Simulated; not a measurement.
**Y2SiO5 (C2/c): relaxation for a chemical potential**

Wanted: Y2SiO5 (C2/c) at rest, in the settings of the defect cells.

Main program and level: unnamed code; plane-wave PAW DFT, r2SCAN; relaxation of a reference phase for chemical potentials; PAW set soft_1.

## (1) Starting point

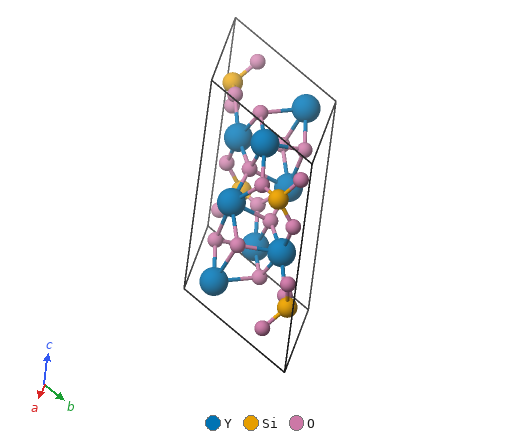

The cell as given, slightly off an axis (yttrium blue, silicon orange, oxygen pink).

Coordinates:

```xyz
32
Lattice="7.2176 -3.3714 0.0000 7.2176 3.3714 0.0000 -5.5513 0.0000 8.8194" Properties=species:S:1:pos:R:3 pbc="T T T"
Y     2.3869    1.6497    8.5156
Y     3.7214    1.6497    4.7135
Y     6.4970   -1.6497    0.3038
Y     5.1626   -1.6497    4.1059
Y     1.4845   -0.8254    5.8587
Y     4.6239   -0.8254    7.3704
Y     7.3995    0.8254    2.9607
Y     4.2601    0.8254    1.4490
Si    7.9669   -0.6107    6.1130
Si   -1.8585   -0.6107    7.1162
Si    0.9171    0.6107    2.7064
Si   10.7425    0.6107    1.7033
O     2.4923   -0.6426    7.9137
O     3.6160   -0.6426    5.3155
O     6.3917    0.6426    0.9057
O     5.2680    0.6426    3.5040
O     8.4077    0.4651    4.9727
O    -2.2994    0.4651    8.2564
O     0.4763   -0.4651    3.8467
O    11.1833   -0.4651    0.5630
O     6.4038   -0.9916    5.9570
O    -0.2955   -0.9916    7.2722
O     2.4801    0.9916    2.8624
O     9.1795    0.9916    1.5473
O     4.5014   -1.4417    1.5795
O     7.1583   -1.4417    2.8303
O     4.3826    1.4417    7.2400
O     1.7257    1.4417    5.9892
O    11.1382    0.0229    3.1725
O     0.5214    0.0229    1.2373
O    -2.2542   -0.0229    5.6470
O     8.3626   -0.0229    7.5822
```

## (2) Reference phase

Cell and atoms are relaxed together, until forces and stress fall under their thresholds.

r2scan/input.yaml reads:

```yaml
crystal:
  lattice:
    - [7.2176198, -3.3714029, 0.0]
    - [7.2176198, 3.3714029, 0.0]
    - [-5.5512625, 0.0, 8.8194246]
  atoms:
    - { symbol: "Y", position: [0.29200909, 0.78133132, 0.96554924] }
    - { symbol: "Y", position: [0.21866868, 0.70799091, 0.53445076] }
    - { symbol: "Y", position: [0.70799091, 0.21866868, 0.03445076] }
    - { symbol: "Y", position: [0.78133132, 0.29200909, 0.46554924] }
    - { symbol: "Y", position: [0.48070608, 0.23589185, 0.66429368] }
    - { symbol: "Y", position: [0.76410815, 0.51929392, 0.83570632] }
    - { symbol: "Y", position: [0.51929392, 0.76410815, 0.33570632] }
    - { symbol: "Y", position: [0.23589185, 0.48070608, 0.16429368] }
    - { symbol: Si, position: [0.90902453, 0.72788873, 0.69312676] }
    - { symbol: Si, position: [0.27211127, 0.09097547, 0.80687324] }
    - { symbol: Si, position: [0.09097547, 0.27211127, 0.30687324] }
    - { symbol: Si, position: [0.72788873, 0.90902453, 0.19312676] }
    - { symbol: O, position: [0.6130273, 0.42242136, 0.89730083] }
    - { symbol: O, position: [0.57757864, 0.3869727, 0.60269917] }
    - { symbol: O, position: [0.3869727, 0.57757864, 0.10269917] }
    - { symbol: O, position: [0.42242136, 0.6130273, 0.39730083] }
    - { symbol: O, position: [0.73030181, 0.8682463, 0.56383668] }
    - { symbol: O, position: [0.1317537, 0.26969819, 0.93616332] }
    - { symbol: O, position: [0.26969819, 0.1317537, 0.43616332] }
    - { symbol: O, position: [0.8682463, 0.73030181, 0.06383668] }
    - { symbol: O, position: [0.85043847, 0.55630922, 0.67543922] }
    - { symbol: O, position: [0.44369078, 0.14956153, 0.82456078] }
    - { symbol: O, position: [0.14956153, 0.44369078, 0.32456078] }
    - { symbol: O, position: [0.55630922, 0.85043847, 0.17543922] }
    - { symbol: O, position: [0.59450822, 0.16689596, 0.17908881] }
    - { symbol: O, position: [0.83310404, 0.40549178, 0.32091119] }
    - { symbol: O, position: [0.40549178, 0.83310404, 0.82091119] }
    - { symbol: O, position: [0.16689596, 0.59450822, 0.67908881] }
    - { symbol: O, position: [0.90653684, 0.91332125, 0.35971236] }
    - { symbol: O, position: [0.08667875, 0.09346316, 0.14028764] }
    - { symbol: O, position: [0.09346316, 0.08667875, 0.64028764] }
    - { symbol: O, position: [0.91332125, 0.90653684, 0.85971236] }
basis:
  ecutwfc: 500
  xc_grid: 2
hamiltonian:
  xc: r2scan
  pseudopotentials: { kind: paw, paw: { folder: soft_1 } }
kpoints:
  mp_grid: { grid: [5, 5, 3] }
scf:
  occupations: { method: fermi_dirac, width: 0.01 }
  max_iter: 150
output:
  forces: true
  stress: true
relax:
  f_tol: 0.01
  max_steps: 60
  cell: {}
checkpoint:
  write: "../r2scan.run"
  compress: false
  write_wavefunctions: false
  write_every: 100000
```

Run with:

```sh
$ dft run input.yaml --threads 4 --pin off --max-ram 6594MiB --backend cpu --events-out ev --progress --plain --runs-dir out
```

Numbers of over 12 decimals in the logs are rounded to 6 here.

The program printed:

```text
[... repeated set-up lines and file paths are left out, and long positions are rounded to six places ...]
Engine: dft, aarch64-unknown-linux-gnu
Pseudopotentials: kind: paw
Pseudopotential: Y, paw, valence charge 11, recommended cutoff 500 eV (meta_gga), soft_1/Y.paw
Pseudopotential: Si, paw, valence charge 4, recommended cutoff 500 eV (meta_gga), soft_1/Si.paw
Pseudopotential: O, paw, valence charge 6, recommended cutoff 500 eV (meta_gga), soft_1/O.paw
Functional definition: r2SCAN
  parameter k0 = 0.174
  parameter k1 = 0.065
  parameter a1 = 4.9479
  exchange = r2scan_x(k0 = k0, k1 = k1, a1 = a1)
  correlation = r2scan_c
Crystal: 32 atoms, lattice volume = 429.215 Å³
Basis set: ecut = 500 eV, 10915 PW (Γ), exchange–correlation on 120×120×160 points (8 copies of the dense FFT grid, shifted against one another)
Bands: 144, of which v1, the nominal top of the filled ones, is band 112 counted from 1 (111 counted from 0)
Symmetry: 4 space group operations
Space group: C2/c (ITA 15), of the structure as read, at distance tolerance 7.5e-5 Å
k-points: 24 of 75
Non-local potential: Y, projectors of the file, l = 0: 3, l = 1: 2, l = 2: 2, l = 3: 1
Non-local potential: Si, projectors of the file, l = 0: 2, l = 1: 2, l = 2: 1
Non-local potential: O, projectors of the file, l = 0: 2, l = 1: 2, l = 2: 1
PAW form: soft (Blöchl's): semilocal exchange-correlation on the pseudo side does not see the compensation charge
PAW frozen core: Y, regenerated for the run's functional (the file was generated under x = pbe(κ = 0.804, μ = 0.219515), c = pbe(β = 0.066725))
PAW frozen core: Si, regenerated for the run's functional (the file was generated under x = pbe(κ = 0.804, μ = 0.219515), c = pbe(β = 0.066725))
PAW frozen core: O, regenerated for the run's functional (the file was generated under x = pbe(κ = 0.804, μ = 0.219515), c = pbe(β = 0.066725))
PAW one-centre angular grid: Y, 590 points (default); XC on 160 Gauss nodes
PAW one-centre angular grid: Si, 302 points (default); XC on 160 Gauss nodes
PAW one-centre angular grid: O, 302 points (default); XC on 160 Gauss nodes
Initial density: superposition of atomic densities (chi_scale 0.1, normalization cell, long waves kept (reshape's long-wave potential 0.11 eV rms))
Initial wavefunctions: pseudopotential atomic-orbital guess
Functional: x = r2scan, c = r2scan; τ floored in thin density (d = 2e-4 eV/Å³)
SCF iter   1: F=—  HF=-44876.850375 eV  |F-HF|=—  |Δ(HF+E_count)|=         —  Δρ=7.07e-2  dr2=3.35e1  dr2_τ=3.37e0  ethr=3.10e-3  ⟨swp⟩=6.0  Hψ=12785  notcnv=0  defer=355
preconditioner: auto → Resta (q_TF=auto, 2.448 Å⁻¹)  ε∞=3.3  [insulator: Δε(μ)=5.336 eV  Ē_g=16.901 eV  σ=0.010 eV  W_gap=1.00  n_scr=100 (ndim 8)  ℏωp=25.8 eV  f_vac=0.000  D(μ)=0.00/eV (n_scr^D=0)  ε∞_Penn≈3.3]
SCF iter   2: F=—  HF=-44871.139839 eV  |F-HF|=—  |Δ(HF+E_count)|=    5.71e0  Δρ=3.75e-2  dr2=7.19e0  dr2_τ=5.03e-1  ethr=3.10e-3  ⟨swp⟩=3.0  Hψ=6158  notcnv=0  defer=641
SCF iter   3: F=—  HF=-44871.175448 eV  |F-HF|=—  |Δ(HF+E_count)|=   3.56e-2  Δρ=1.42e-2  dr2=1.30e0  dr2_τ=1.19e-1  ethr=3.10e-3  ⟨swp⟩=3.3  Hψ=4707  notcnv=0  defer=303
automatic band count: iteration 3 solves 130 bands in place of 144: the levels show a gap, and the empty bands left out lie too high to hold charge; the band table lists the bands solved (type scf.n_extra_bands for more)
SCF iter   4: F=—  HF=-44871.071398 eV  |F-HF|=—  |Δ(HF+E_count)|=   1.04e-1  Δρ=4.58e-3  dr2=8.64e-2  dr2_τ=7.10e-3  ethr=5.79e-4  ⟨swp⟩=3.3  Hψ=5204  notcnv=0  defer=303
SCF iter   5: F=—  HF=-44871.088482 eV  |F-HF|=—  |Δ(HF+E_count)|=   1.71e-2  Δρ=2.62e-3  dr2=2.25e-2  dr2_τ=2.74e-3  ethr=3.86e-5  ⟨swp⟩=3.0  Hψ=4785  notcnv=0  defer=303
SCF iter   6: F=—  HF=-44871.084787 eV  |F-HF|=—  |Δ(HF+E_count)|=   3.69e-3  Δρ=5.09e-4  dr2=1.06e-3  dr2_τ=1.06e-4  ethr=1.01e-5  ⟨swp⟩=2.8  Hψ=4537  notcnv=0  defer=303
SCF iter   7: F=—  HF=-44871.085353 eV  |F-HF|=—  |Δ(HF+E_count)|=   5.66e-4  Δρ=1.26e-4  dr2=6.76e-5  dr2_τ=5.10e-6  ethr=4.73e-7  ⟨swp⟩=2.0  Hψ=4550  notcnv=0  defer=303
SCF iter   8: F=—  HF=-44871.085677 eV  |F-HF|=—  |Δ(HF+E_count)|=   3.24e-4  Δρ=4.12e-5  dr2=5.94e-6  dr2_τ=7.00e-7  ethr=3.02e-8  ⟨swp⟩=2.0  Hψ=4545  notcnv=0  defer=303
SCF iter   9: F=—  HF=-44871.085677 eV  |F-HF|=—  |Δ(HF+E_count)|=   2.87e-7  Δρ=2.35e-5  dr2=1.81e-6  dr2_τ=2.18e-7  ethr=2.65e-9  ⟨swp⟩=2.0  Hψ=4737  notcnv=0  defer=303
SCF iter  10: F=-44871.085677 eV  HF=-44871.085677 eV  |F-HF|=1.01e-8  |Δ(HF+E_count)|=   2.82e-7  Δρ=4.47e-6  dr2=8.08e-8  dr2_τ=4.46e-9  ethr=4.46e-11  ⟨swp⟩=3.0  Hψ=12972  notcnv=0
SCF 1 converged in 10 iterations: F = -44871.085677 eV  dr2 = 8.08e-8
  greatest PAW one-centre occupation: 0.996 electrons in one spin orbital (limit 2), on the Y atom at site 7 (counted from 0), in its partial waves of l = 0
relax step   1: F+E_penalty+E_count = -44871.08567719 eV  Δ(F+E_penalty+E_count) = +0.000e0 eV  max|allowed force component| = 5.731e-2 eV/Å  Δτ_max = 0.0000 Å  P = +0.014 GPa  Ω = 429.215 Å³  (10 SCF iters, dr2 threshold 1.00e-7 eV, accepted)
[...]
relax step   6: F+E_penalty+E_count = -44871.08683459 eV  Δ(F+E_penalty+E_count) = +7.088e-5 eV  max|allowed force component| = 4.360e-3 eV/Å  Δτ_max = 0.0000 Å  P = +0.017 GPa  Ω = 429.095 Å³  stress off target by 2.68e-2 GPa  SCF on the basis re-selected at this cell (its energy is not comparable with the rows above)  (4 SCF iters)
basis re-selected at this cell: Δ(F+E_penalty+E_count) = +7.088e-5 eV, ΔP = +0.000 GPa vs the last step (what re-selecting the basis moved, of the pressure what is left beyond the Pulay correction that the steps carried, after the strain that the cell walked [...]
SCF converged after 4 iterations
Free energy (F): -44871.086835 eV
Harris-Foulkes:  -44871.086835 eV  (|F-HF|=0.00e0)
Internal energy: -44871.086835 eV  (E = F + TS)
E sigma→0 (E₀):  -44871.086835 eV
Fermi energy:    9.333503 eV
--- Per-component energies (eV) ---
  E_band       = -1123.491910
  E_kinetic    = 6157.419825
  E_local      = -12287.238482  (includes V_loc(G=0)·N_el)
  E_nonlocal   = 1319.277928
  E_hartree    = 4381.443172
  E_xc         = -3060.402684
  E_vxc        = -4147.535954  (∫ρ·V_xc dr)
  E_paw        = -28023.336948  (= ΣΔE_a)
  E_vpaw       = -1174.509518  (= ΣTr[D̂ρ^β])
  E_aug_tail   = 0.005560  (compensation charges beyond the density's cutoff)
  E_vtau       = 246.202691  (kinetic-family band-sum trace: ∫τ·v_τ [+ j·A + Jᵃ·Aᵃ] dr)
  E_ewald      = -13356.079029
  E_core_change = -2.176175  (= ΣΔE_core)
  E_smearing   = -0.000000  (= −TS)
  E_closure    = 0.000000  (closes the sum)
  Σ components = -44871.086835   (vs F -44871.086835, Δ=0.00e0)
--- Forces (eV/Å), atoms counted from 1 ---
  atom   1  Y     -0.00020585    -0.00205978     0.00294625
  atom   2  Y      0.00020585    -0.00205978    -0.00294625
  atom   3  Y      0.00020585     0.00205978    -0.00294625
  atom   4  Y     -0.00020585     0.00205978     0.00294625
  atom   5  Y     -0.00034462    -0.00227069     0.00153534
  atom   6  Y      0.00034462    -0.00227069    -0.00153534
  atom   7  Y      0.00034462     0.00227069    -0.00153534
  atom   8  Y     -0.00034462     0.00227069     0.00153534
  atom   9  Si    -0.00218688    -0.00309474    -0.00335402
  atom  10  Si     0.00218688    -0.00309474     0.00335402
  atom  11  Si     0.00218688     0.00309474     0.00335402
  atom  12  Si    -0.00218688     0.00309474    -0.00335402
  atom  13  O      0.00219568     0.00242683    -0.00245501
  atom  14  O     -0.00219568     0.00242683     0.00245501
  atom  15  O     -0.00219568    -0.00242683     0.00245501
  atom  16  O      0.00219568    -0.00242683    -0.00245501
  atom  17  O      0.00435975    -0.00081870    -0.00325588
  atom  18  O     -0.00435975    -0.00081870     0.00325588
  atom  19  O     -0.00435975     0.00081870     0.00325588
  atom  20  O      0.00435975     0.00081870    -0.00325588
  atom  21  O     -0.00035981     0.00190769     0.00424903
  atom  22  O      0.00035981     0.00190769    -0.00424903
  atom  23  O      0.00035981    -0.00190769    -0.00424903
  atom  24  O     -0.00035981    -0.00190769     0.00424903
  atom  25  O      0.00240855     0.00110794    -0.00127042
  atom  26  O     -0.00240855     0.00110794     0.00127042
  atom  27  O     -0.00240855    -0.00110794     0.00127042
  atom  28  O      0.00240855    -0.00110794    -0.00127042
  atom  29  O     -0.00236608    -0.00292890     0.00063020
  atom  30  O      0.00236608    -0.00292890    -0.00063020
  atom  31  O      0.00236608     0.00292890    -0.00063020
  atom  32  O     -0.00236608     0.00292890     0.00063020
  max |Σ_I F_I| component: 1.73e-18 eV/Å
--- Stress (GPa, compression-positive) ---
        0.026742       0.000000      -0.000714
        0.000000       0.008906      -0.000000
       -0.000714      -0.000000       0.015566
  P = ⅓ Tr σ = 0.0171 GPa (0.171 kbar)
--- Relaxed structure (5 steps of the walk, 5 accepted, 1 SCFs on fresh bases) ---
  F+E_penalty+E_count = -44871.08683459 eV   max|allowed force component| = 4.360e-3 eV/Å   (the final SCF, on the basis selected at the relaxed cell)
  cell:  # Å, volume = 429.0952 Å³
    - [7.215104, -3.370436, -0.00215854]
    - [7.215104, 3.370436, -0.00215854]
    - [-5.551965, 1.2703013411899462e-18, 8.824229]
  atoms:
    - { symbol: Y, position: [0.291976, 0.781254, 0.965336] }
    - { symbol: Y, position: [0.218746, 0.708024, 0.534664] }
    - { symbol: Y, position: [0.708024, 0.218746, 0.034664] }
    - { symbol: Y, position: [0.781254, 0.291976, 0.465336] }
    - { symbol: Y, position: [0.481378, 0.235397, 0.664623] }
    - { symbol: Y, position: [0.764603, 0.518622, 0.835377] }
    - { symbol: Y, position: [0.518622, 0.764603, 0.335377] }
    - { symbol: Y, position: [0.235397, 0.481378, 0.164623] }
    - { symbol: Si, position: [0.909077, 0.728004, 0.692693] }
    - { symbol: Si, position: [0.271996, 0.090923, 0.807307] }
    - { symbol: Si, position: [0.090923, 0.271996, 0.307307] }
    - { symbol: Si, position: [0.728004, 0.909077, 0.192693] }
    - { symbol: O, position: [0.613149, 0.422327, 0.897367] }
    - { symbol: O, position: [0.577673, 0.386851, 0.602633] }
    - { symbol: O, position: [0.386851, 0.577673, 0.102633] }
    - { symbol: O, position: [0.422327, 0.613149, 0.397367] }
    - { symbol: O, position: [0.730965, 0.867888, 0.563279] }
    - { symbol: O, position: [0.132112, 0.269035, 0.936721] }
    - { symbol: O, position: [0.269035, 0.132112, 0.436721] }
    - { symbol: O, position: [0.867888, 0.730965, 0.063279] }
    - { symbol: O, position: [0.850284, 0.556691, 0.675107] }
    - { symbol: O, position: [0.443309, 0.149716, 0.824893] }
    - { symbol: O, position: [0.149716, 0.443309, 0.324893] }
    - { symbol: O, position: [0.556691, 0.850284, 0.175107] }
    - { symbol: O, position: [0.594337, 0.167291, 0.179354] }
    - { symbol: O, position: [0.832709, 0.405663, 0.320646] }
    - { symbol: O, position: [0.405663, 0.832709, 0.820646] }
    - { symbol: O, position: [0.167291, 0.594337, 0.679354] }
    - { symbol: O, position: [0.907466, 0.912701, 0.358830] }
    - { symbol: O, position: [0.087299, 0.092534, 0.141170] }
    - { symbol: O, position: [0.092534, 0.087299, 0.641170] }
    - { symbol: O, position: [0.912701, 0.907466, 0.858830] }
```

The job ended after 3.6 min (4 threads of Arm Neoverse V2, shared host; peak memory 2.9 GiB).

Relaxation path:

```
step  energy less that of the first step (eV)  largest force component (eV/Å)  pressure (GPa)  volume (Å³)
   1                                   0.0000                          0.0573            0.01       429.22
   2                                  -0.0003                          0.0172           -0.14       429.68
   3                                  -0.0008                          0.0069           -0.05       429.46
   4                                  -0.0010                          0.0201           -0.04       429.22
   5                                  -0.0012                          0.0044            0.02       429.10
  6*                                  -0.0012                          0.0044            0.02       429.10
```

Relaxation steps marked * repeat the geometry before them on a plane-wave basis chosen anew for their cell, so energy and pressure can jump there.

Forces are held to the 4 operations that the run works with; a distortion that breaks them can't arise in this run.

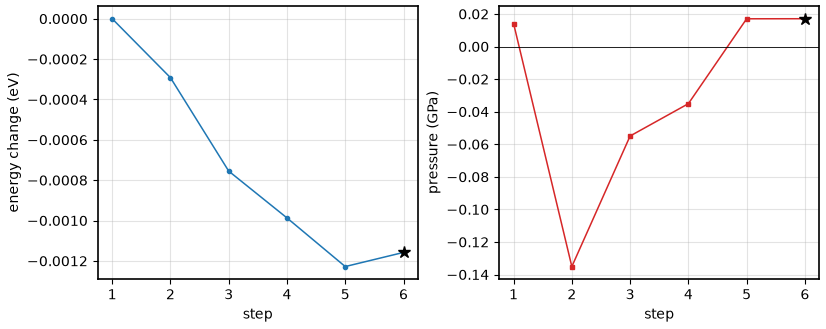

Energy and pressure along the relaxation. Stars mark steps on a basis chosen anew.

```
     cell as run  before   after  change
           a (Å)   7.966   7.964  -0.0 %
           b (Å)   7.966   7.964  -0.0 %
           c (Å)  10.421  10.426  +0.0 %
volume (Å³/atom)   13.41   13.41  -0.0 %
```

The atoms that moved most (Å, as changes of fractional coordinates times the final cell):

```
atom      dx      dy      dz  length
 O30  -0.007  -0.005   0.008   0.012
 O31  -0.007   0.005   0.008   0.012
 O32   0.007   0.005  -0.008   0.012
 O29   0.007  -0.005  -0.008   0.012
 O20   0.005   0.003  -0.005   0.008
 O17   0.005  -0.003  -0.005   0.008
 O19  -0.005   0.003   0.005   0.008
 O18  -0.005  -0.003   0.005   0.008
```

Final coordinates:

```xyz
32
Lattice="7.2151 -3.3704 -0.0022 7.2151 3.3704 -0.0022 -5.5520 0.0000 8.8242" Properties=species:S:1:pos:R:3 pbc="T T T"
Y     2.3840    1.6491    8.5160
Y     3.7183    1.6491    4.7160
Y     6.4943   -1.6491    0.3039
Y     5.1599   -1.6491    4.1039
Y     1.4816   -0.8291    5.8632
Y     4.6206   -0.8291    7.3688
Y     7.3966    0.8291    2.9567
Y     4.2576    0.8291    1.4511
Si    7.9659   -0.6103    6.1089
Si   -1.8636   -0.6103    7.1231
Si    0.9123    0.6103    2.7110
Si   10.7419    0.6103    1.6968
O     2.4889   -0.6432    7.9163
O     3.6133   -0.6432    5.3157
O     6.3893    0.6432    0.9036
O     5.2649    0.6432    3.5042
O     8.4086    0.4615    4.9671
O    -2.3063    0.4615    8.2650
O     0.4697   -0.4615    3.8529
O    11.1846   -0.4615    0.5549
O     6.4033   -0.9895    5.9543
O    -0.3010   -0.9895    7.2778
O     2.4749    0.9895    2.8656
O     9.1793    0.9895    1.5422
O     4.4995   -1.4393    1.5810
O     7.1548   -1.4393    2.8268
O     4.3788    1.4393    7.2389
O     1.7235    1.4393    5.9931
O    11.1405    0.0176    3.1625
O     0.5137    0.0176    1.2453
O    -2.2622   -0.0176    5.6574
O     8.3645   -0.0176    7.5746
```

Numbers from this step:

```
energy per atom on the program's zero : -1402.2215 eV
```

## (3) Summary of results

```
formation energy from Y (hcp), Si (diamond) and O (O2 molecule) : -3.663 eV/atom
volume per atom, start and end                                  : 13.41 and 13.41 Å³
cell vectors at the end, lengths                                : 7.964, 7.964, 10.426 Å
```

What this shows: The cell shrank by 0.0 % in volume. First to last step the energy falls by 0.001 eV, across changes of basis; the largest move, 0.012 Å, is that of O30 and 3 other atoms alike. The energy per atom is on the program's own zero and has a meaning only in differences between runs alike.

[Logs are printed without paths, hosts, clocks, repeated set-up lines and the standing remarks that a program may print on its own settings, such as how far it seeks lower states.]

[Elemental Th, Pa, Ac and Ra were run at their measured lattice, without relaxation.]

[Hosts, paths, dates, database ids (printed as entryN), source tags and the programs' standing remarks are cut or masked in the printed files.]
